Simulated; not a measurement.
## Ti$_{2}$Si: geometry relaxation (part 1 of 2)

- system: Ti$_{2}$Si (R-3m, 3 atoms in the cell)
- method: DFT r2SCAN, scalar-relativistic, plane waves, PAW, no spin polarisation

The structure was made by swapping elements on the sites of another compound; it need not be a known phase. It belongs to a series of runs on one base structure; here: C -> Si on all its sites, cell and atoms relaxed. Figures and captions count atoms from 1; the log counts them from 0 in places.

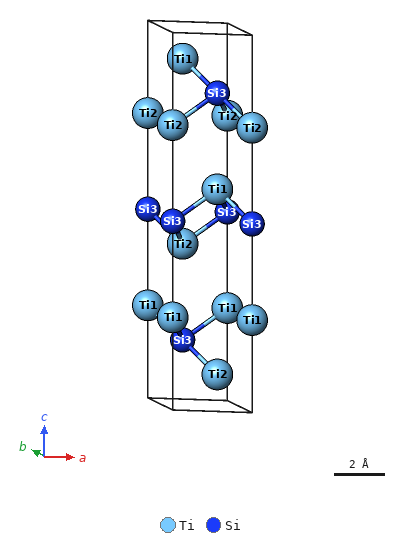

The structure as given in the input (ball-and-stick view of the cell 3 times as large as that of the calculation, set on its symmetry axes, seen slightly off an axis; atoms are numbered from 1 in the order of the input). An atom can appear more than once, as a periodic image. Near neighbours in the periodic cell (some may lie outside the picture): Ti has 3 Si at 2.23 Å; Si has 6 Ti at 2.23 Å.

**The input**
```yaml
crystal:
  lattice:
    - [1.6298086984, 0.9409704907, 5.1053778287]
    - [-1.6298086984, 0.9409704907, 5.1053778287]
    - [0.0, -1.8819409815, 5.1053778287]
  atoms:
    - { symbol: Ti, position: [0.2452135242, 0.2452135242, 0.2452135242] }
    - { symbol: Ti, position: [0.7547864758, 0.7547864758, 0.7547864758] }
    - { symbol: Si, position: [0.5, 0.5, 0.5] }
basis:
  ecutwfc: 500
kpoints:
  mp_grid: { grid: [6, 6, 6] }
hamiltonian:
  xc: r2scan
scf:
  occupations: { method: gaussian, width: 0.1 }
output:
  forces: true
  stress: true
  eigenvalues: true
relax:
  adjacent_minimum: "off"
  f_tol: 0.05
  max_steps: 60
  cell: { stress_tol: 0.5 }
```

Command:
```bash
dft run input.yaml --threads 1 --pin off --max-ram 2560MiB --backend cpu --events-out ev --progress --plain --runs-dir out
```

**Output**
```
basis.fft_grid_basis auto: the FFT boxes are laid along the combinations [[1, 0, -1], [0, 1, -1], [0, 0, 1]] of the cell's own vectors, 3.260, 3.260 and 5.441 Å long. The dense box has 24×24×40 points. Along the cell's own vectors, as sized, it would have 40×40×40, 2.78 times as many. Of the 12 symmetry operations that the crystal satisfies within crystal.symmetry.tolerance (time reversal apart; of a slab, those that keep its plane) the dense box along the cell's own vectors carries 12, and the one as laid loses 8 of those. basis.fft_grid_basis: typed keeps the cell's own vectors: state it where this run's energies or levels are differenced outside the engine with another run's, or held beside a run that keeps those vectors.
Engine: dft, x86_64-unknown-linux-gnu
Pseudopotentials: kind: paw
Pseudopotential: Ti, paw, valence charge 12, recommended cutoff 500 eV (meta_gga), Ti.paw
Pseudopotential: Si, paw, valence charge 4, recommended cutoff 500 eV (meta_gga), Si.paw
Functional definition: r2SCAN
  parameter k0 = 0.174
  parameter k1 = 0.065
  parameter a1 = 4.9479
  exchange = r2scan_x(k0 = k0, k1 = k1, a1 = a1)
  correlation = r2scan_c
Crystal: 3 atoms, lattice volume = 46.978 Å³
Basis set: ecut = 500 eV, 1171 PW (Γ), FFT grids on a1−a3, a2−a3, a3, exchange–correlation on 96×96×160 points (64 copies of the dense FFT grid, shifted against one another)
Bands: 18, of which v1, the nominal top of the filled ones, is band 14 counted from 1 (13 counted from 0)
Symmetry: 12 space group operations
Space group: R-3m (ITA 166), of the structure as read, at distance tolerance 3.6e-5 Å
k-points: 32 of 216
Non-local potential: Ti, projectors of the file, l = 0: 3, l = 1: 2, l = 2: 3, l = 3: 1
Non-local potential: Si, projectors of the file, l = 0: 2, l = 1: 2, l = 2: 2
PAW form: soft (Blöchl's): semilocal exchange-correlation on the pseudo side does not see the compensation charge
PAW frozen core: Ti, regenerated for the run's functional (the file was generated under x = pbe(κ = 0.804, μ = 0.2195149727645171), c = pbe(β = 0.06672455060314922))
PAW frozen core: Si, regenerated for the run's functional (the file was generated under x = pbe(κ = 0.804, μ = 0.2195149727645171), c = pbe(β = 0.06672455060314922))
PAW one-centre angular grid: Ti, 590 points (default); XC on 160 Gauss nodes
PAW one-centre angular grid: Si, 302 points (default); XC on 160 Gauss nodes
Initial density: superposition of atomic densities (neutral atoms: chi_scale 0, normalization atom), corrected by the library's trained network
Initial wavefunctions: pseudopotential atomic-orbital guess
Functional: x = r2scan, c = r2scan; τ floored in thin density (d = 2e-4 eV/Å³)
SCF iter   1: F=—  HF=-5646.379502 eV  |F-HF|=—  |Δ(HF+E_count)|=         —  Δρ=1.48e-2  dr2=9.64e-2  dr2_τ=6.70e-2  ethr=1.77e-3  ⟨swp⟩=5.0  Hψ=2774  notcnv=0
preconditioner: auto → Kerker (q_TF=auto, 2.503 Å⁻¹)  [metal: Δε(μ)=0.102 eV  Ē_g=4.843 eV  σ=0.100 eV  W_gap=0.45  n_scr=16 (ndim 8)  ℏωp=18.8 eV  f_vac=0.000  D(μ)=0.91/eV (n_scr^D=2)]
SCF iter   2: F=—  HF=-5646.431226 eV  |F-HF|=—  |Δ(HF+E_count)|=   5.17e-2  Δρ=5.37e-3  dr2=1.51e-2  dr2_τ=1.03e-3  ethr=3.44e-4  ⟨swp⟩=2.4  Hψ=1324  notcnv=0
SCF iter   3: F=—  HF=-5646.432053 eV  |F-HF|=—  |Δ(HF+E_count)|=   8.28e-4  Δρ=2.69e-3  dr2=4.23e-3  dr2_τ=1.57e-4  ethr=5.39e-5  ⟨swp⟩=2.4  Hψ=717  notcnv=0
SCF iter   4: F=—  HF=-5646.433128 eV  |F-HF|=—  |Δ(HF+E_count)|=   1.07e-3  Δρ=4.92e-4  dr2=1.72e-4  dr2_τ=4.58e-6  ethr=1.51e-5  ⟨swp⟩=2.1  Hψ=733  notcnv=0
SCF iter   5: F=—  HF=-5646.433191 eV  |F-HF|=—  |Δ(HF+E_count)|=   6.31e-5  Δρ=1.41e-4  dr2=8.40e-6  dr2_τ=4.75e-7  ethr=6.15e-7  ⟨swp⟩=2.2  Hψ=812  notcnv=0
SCF iter   6: F=—  HF=-5646.433193 eV  |F-HF|=—  |Δ(HF+E_count)|=   1.15e-6  Δρ=3.50e-5  dr2=6.88e-7  dr2_τ=2.27e-8  ethr=3.00e-8  ⟨swp⟩=2.0  Hψ=787  notcnv=0
SCF iter   7: F=-5646.433193 eV  HF=-5646.433193 eV  |F-HF|=1.10e-8  |Δ(HF+E_count)|=   3.11e-7  Δρ=1.17e-5  dr2=8.47e-8  dr2_τ=2.26e-9  ethr=3.57e-10  ⟨swp⟩=5.8  Hψ=2589  notcnv=0
SCF 1 converged in 7 iterations: F = -5646.433193 eV  dr2 = 8.47e-8
  greatest PAW one-centre occupation: 1.002 electrons in one spin orbital (limit 2), on the Ti atom at site 1 (counted from 0), in its partial waves of l = 1
relax step   1: F+E_penalty+E_count = -5646.43319281 eV  Δ(F+E_penalty+E_count) = +0.000e0 eV  max|allowed force component| = 5.127e0 eV/Å  Δτ_max = 0.0000 Å  P = +35.718 GPa  Ω = 46.978 Å³  (7 SCF iters, dr2 threshold 1.00e-7 eV, accepted)
Crystal: 3 atoms, lattice volume = 48.387 Å³
Basis set: ecut = 500 eV, 1201 PW (Γ), FFT grids on a1−a3, a2−a3, a3, exchange–correlation on 96×96×160 points (64 copies of the dense FFT grid, shifted against one another)
Initial density: handed on by an earlier stage of this run
Initial wavefunctions: those handed on with the density
SCF iter   1: F=—  HF=-5647.735375 eV  |F-HF|=—  |Δ(HF+E_count)|=         —  Δρ=3.24e-2  dr2=1.69e0  dr2_τ=4.37e0  ethr=3.10e-3  ⟨swp⟩=7.2  Hψ=3149  notcnv=0
preconditioner: auto → none  [insulator: Δε(μ)=0.147 eV  Ē_g=4.309 eV  σ=0.100 eV  W_gap=0.55  n_scr=14 (ndim 8)  ℏωp=18.5 eV  f_vac=0.000  D(μ)=1.05/eV (n_scr^D=2)  ε∞_Penn≈19.4]
SCF iter   2: F=—  HF=-5648.320989 eV  |F-HF|=—  |Δ(HF+E_count)|=   5.86e-1  Δρ=3.25e-2  dr2=1.46e0  dr2_τ=3.42e-2  ethr=3.10e-3  ⟨swp⟩=4.0  Hψ=1580  notcnv=0
SCF iter   3: F=—  HF=-5647.986634 eV  |F-HF|=—  |Δ(HF+E_count)|=   3.34e-1  Δρ=8.34e-3  dr2=1.32e-2  dr2_τ=1.08e-3  ethr=3.10e-3  ⟨swp⟩=2.9  Hψ=1097  notcnv=0
SCF iter   4: F=—  HF=-5647.988696 eV  |F-HF|=—  |Δ(HF+E_count)|=   2.06e-3  Δρ=3.85e-3  dr2=2.19e-3  dr2_τ=3.97e-4  ethr=4.72e-5  ⟨swp⟩=2.7  Hψ=1076  notcnv=0
SCF iter   5: F=—  HF=-5647.990109 eV  |F-HF|=—  |Δ(HF+E_count)|=   1.41e-3  Δρ=8.46e-4  dr2=1.15e-4  dr2_τ=3.01e-5  ethr=7.83e-6  ⟨swp⟩=2.9  Hψ=1028  notcnv=0
SCF iter   6: F=—  HF=-5647.990207 eV  |F-HF|=—  |Δ(HF+E_count)|=   9.83e-5  Δρ=1.72e-4  dr2=1.11e-5  dr2_τ=6.32e-7  ethr=4.12e-7  ⟨swp⟩=2.8  Hψ=1011  notcnv=0
SCF iter   7: F=-5647.990211 eV  HF=-5647.990211 eV  |F-HF|=2.88e-8  |Δ(HF+E_count)|=   3.85e-6  Δρ=2.65e-5  dr2=1.61e-7  dr2_τ=1.43e-8  ethr=1.07e-9  ⟨swp⟩=4.1  Hψ=2939  notcnv=0
SCF 2 converged in 7 iterations: F = -5647.990211 eV  dr2 = 1.61e-7
  greatest PAW one-centre occupation: 1.001 electrons in one spin orbital (limit 2), on the Ti atom at site 1 (counted from 0), in its partial waves of l = 1
relax step   2: F+E_penalty+E_count = -5647.99021115 eV  Δ(F+E_penalty+E_count) = -1.557e0 eV  max|allowed force component| = 1.693e0 eV/Å  Δτ_max = 0.1914 Å  P = +12.598 GPa  Ω = 48.387 Å³  energy of the carried Pulay correction = -6.319e-4 eV  (7 SCF iters, dr2 threshold 3.00e-7 eV, accepted)
Crystal: 3 atoms, lattice volume = 49.821 Å³
Basis set: ecut = 500 eV, 1241 PW (Γ), FFT grids on a1−a3, a2−a3, a3, exchange–correlation on 96×96×160 points (64 copies of the dense FFT grid, shifted against one another)
iter 1 solved again at ethr=5.17e-4 eV; its pass at ethr=3.10e-3 eV (dr2=1.45e-1 eV) is discarded
SCF iter   1: F=—  HF=-5647.951523 eV  |F-HF|=—  |Δ(HF+E_count)|=         —  Δρ=1.46e-2  dr2=1.45e-1  dr2_τ=7.17e-1  ethr=5.17e-4  ⟨swp⟩=1.0  Hψ=3990  notcnv=0
preconditioner: auto → Kerker (q_TF=auto, 2.478 Å⁻¹)  [metal: Δε(μ)=0.034 eV  Ē_g=4.376 eV  σ=0.100 eV  W_gap=0.18  n_scr=14 (ndim 8)  ℏωp=18.2 eV  f_vac=0.000  D(μ)=1.58/eV (n_scr^D=14)]
SCF iter   2: F=—  HF=-5648.326967 eV  |F-HF|=—  |Δ(HF+E_count)|=   3.75e-1  Δρ=6.80e-3  dr2=3.55e-2  dr2_τ=9.74e-4  ethr=5.17e-4  ⟨swp⟩=2.0  Hψ=1091  notcnv=0
SCF iter   3: F=—  HF=-5648.322618 eV  |F-HF|=—  |Δ(HF+E_count)|=   4.35e-3  Δρ=2.00e-3  dr2=4.69e-3  dr2_τ=2.48e-4  ethr=1.27e-4  ⟨swp⟩=2.1  Hψ=865  notcnv=0
SCF iter   4: F=—  HF=-5648.322202 eV  |F-HF|=—  |Δ(HF+E_count)|=   4.16e-4  Δρ=7.27e-4  dr2=4.28e-4  dr2_τ=1.01e-5  ethr=1.68e-5  ⟨swp⟩=1.9  Hψ=772  notcnv=0
SCF iter   5: F=—  HF=-5648.322200 eV  |F-HF|=—  |Δ(HF+E_count)|=   1.86e-6  Δρ=2.50e-4  dr2=3.04e-5  dr2_τ=2.93e-6  ethr=1.53e-6  ⟨swp⟩=2.0  Hψ=801  notcnv=0
SCF iter   6: F=—  HF=-5648.322201 eV  |F-HF|=—  |Δ(HF+E_count)|=   1.21e-6  Δρ=8.73e-5  dr2=4.68e-6  dr2_τ=1.90e-7  ethr=1.08e-7  ⟨swp⟩=2.6  Hψ=939  notcnv=0
SCF iter   7: F=—  HF=-5648.322203 eV  |F-HF|=—  |Δ(HF+E_count)|=   1.83e-6  Δρ=2.70e-5  dr2=5.53e-7  dr2_τ=1.25e-8  ethr=1.67e-8  ⟨swp⟩=2.0  Hψ=756  notcnv=0
SCF iter   8: F=-5648.322203 eV  HF=-5648.322203 eV  |F-HF|=2.42e-8  |Δ(HF+E_count)|=   4.12e-7  Δρ=6.64e-6  dr2=2.53e-8  dr2_τ=7.14e-10  ethr=1.07e-9  ⟨swp⟩=5.2  Hψ=2598  notcnv=0
SCF 3 converged in 8 iterations: F = -5648.322203 eV  dr2 = 2.53e-8
relax step   3: F+E_penalty+E_count = -5648.32220348 eV  Δ(F+E_penalty+E_count) = -3.320e-1 eV  max|allowed force component| = 2.485e-1 eV/Å  Δτ_max = 0.0740 Å  P = +5.058 GPa  Ω = 49.821 Å³  energy of the carried Pulay correction = -1.256e-3 eV  (8 SCF iters, dr2 threshold 3.00e-7 eV, accepted)
Crystal: 3 atoms, lattice volume = 51.840 Å³
Basis set: ecut = 500 eV, 1319 PW (Γ), FFT grids on a1−a3, a2−a3, a3, exchange–correlation on 96×96×160 points (64 copies of the dense FFT grid, shifted against one another)
iter 1 solved again at ethr=2.04e-5 eV; its pass at ethr=3.10e-3 eV (dr2=5.70e-3 eV) is discarded
SCF iter   1: F=—  HF=-5648.300607 eV  |F-HF|=—  |Δ(HF+E_count)|=         —  Δρ=2.94e-3  dr2=5.87e-3  dr2_τ=5.03e-2  ethr=2.04e-5  ⟨swp⟩=2.0  Hψ=3853  notcnv=0
preconditioner: auto → Kerker (q_TF=auto, 2.462 Å⁻¹)  [metal: Δε(μ)=0.004 eV  Ē_g=4.345 eV  σ=0.100 eV  W_gap=0.02  n_scr=14 (ndim 8)  ℏωp=17.9 eV  f_vac=0.000  D(μ)=2.22/eV (n_scr^D=22)]
SCF iter   2: F=—  HF=-5648.362225 eV  |F-HF|=—  |Δ(HF+E_count)|=   6.16e-2  Δρ=1.62e-3  dr2=1.58e-3  dr2_τ=3.61e-5  ethr=2.04e-5  ⟨swp⟩=2.0  Hψ=1101  notcnv=0
SCF iter   3: F=—  HF=-5648.362218 eV  |F-HF|=—  |Δ(HF+E_count)|=   6.41e-6  Δρ=6.68e-4  dr2=3.01e-4  dr2_τ=1.60e-5  ethr=5.63e-6  ⟨swp⟩=2.1  Hψ=726  notcnv=0
SCF iter   4: F=—  HF=-5648.362186 eV  |F-HF|=—  |Δ(HF+E_count)|=   3.28e-5  Δρ=1.40e-4  dr2=2.08e-5  dr2_τ=9.65e-7  ethr=1.08e-6  ⟨swp⟩=2.0  Hψ=769  notcnv=0
SCF iter   5: F=—  HF=-5648.362184 eV  |F-HF|=—  |Δ(HF+E_count)|=   1.16e-6  Δρ=8.56e-5  dr2=3.73e-6  dr2_τ=1.87e-7  ethr=7.44e-8  ⟨swp⟩=2.0  Hψ=763  notcnv=0
SCF iter   6: F=-5648.362186 eV  HF=-5648.362186 eV  |F-HF|=3.84e-8  |Δ(HF+E_count)|=   1.12e-6  Δρ=2.09e-5  dr2=2.57e-7  dr2_τ=4.75e-9  ethr=1.07e-9  ⟨swp⟩=4.2  Hψ=2986  notcnv=0
SCF 4 converged in 6 iterations: F = -5648.362186 eV  dr2 = 2.57e-7
  greatest PAW one-centre occupation: 1.000 electrons in one spin orbital (limit 2), on the Ti atom at site 1 (counted from 0), in its partial waves of l = 1
relax step   4: F+E_penalty+E_count = -5648.36218563 eV  Δ(F+E_penalty+E_count) = -3.998e-2 eV  max|allowed force component| = 1.567e-1 eV/Å  Δτ_max = 0.0115 Å  P = +0.677 GPa  Ω = 51.840 Å³  energy of the carried Pulay correction = -2.105e-3 eV  (6 SCF iters, dr2 threshold 3.00e-7 eV, accepted)
Crystal: 3 atoms, lattice volume = 52.091 Å³
Basis set: ecut = 500 eV, 1355 PW (Γ), FFT grids on a1−a3, a2−a3, a3, exchange–correlation on 96×96×160 points (64 copies of the dense FFT grid, shifted against one another)
iter 1 solved again at ethr=8.80e-6 eV; its pass at ethr=3.10e-3 eV (dr2=2.46e-3 eV) is discarded
SCF iter   1: F=—  HF=-5648.356289 eV  |F-HF|=—  |Δ(HF+E_count)|=         —  Δρ=1.86e-3  dr2=2.48e-3  dr2_τ=1.18e-2  ethr=8.80e-6  ⟨swp⟩=2.0  Hψ=3642  notcnv=0
preconditioner: auto → Kerker (q_TF=auto, 2.460 Å⁻¹)  [metal: Δε(μ)=0.058 eV  Ē_g=4.316 eV  σ=0.100 eV  W_gap=0.31  n_scr=14 (ndim 8)  ℏωp=17.8 eV  f_vac=0.000  D(μ)=2.34/eV (n_scr^D=22)]
SCF iter   2: F=—  HF=-5648.364131 eV  |F-HF|=—  |Δ(HF+E_count)|=   7.84e-3  Δρ=7.88e-4  dr2=5.43e-4  dr2_τ=1.72e-5  ethr=8.80e-6  ⟨swp⟩=2.0  Hψ=990  notcnv=0
SCF iter   3: F=—  HF=-5648.364083 eV  |F-HF|=—  |Δ(HF+E_count)|=   4.83e-5  Δρ=2.64e-4  dr2=8.85e-5  dr2_τ=2.58e-6  ethr=1.94e-6  ⟨swp⟩=2.1  Hψ=694  notcnv=0
SCF iter   4: F=—  HF=-5648.364068 eV  |F-HF|=—  |Δ(HF+E_count)|=   1.47e-5  Δρ=7.51e-5  dr2=6.77e-6  dr2_τ=1.25e-7  ethr=3.16e-7  ⟨swp⟩=2.0  Hψ=737  notcnv=0
SCF iter   5: F=-5648.364068 eV  HF=-5648.364068 eV  |F-HF|=9.65e-8  |Δ(HF+E_count)|=   5.72e-7  Δρ=2.37e-5  dr2=2.69e-7  dr2_τ=1.62e-8  ethr=1.07e-9  ⟨swp⟩=4.2  Hψ=2879  notcnv=0
SCF 5 converged in 5 iterations: F = -5648.364068 eV  dr2 = 2.69e-7
```

The r2SCAN cell relaxation behind this (3 atoms in its input) needed 32 s of wall time on one thread of virtual AMD Turin (Zen 5), with a peak memory of 0.53 GiB. The host was shared, so the time is rough. The program was a development build.
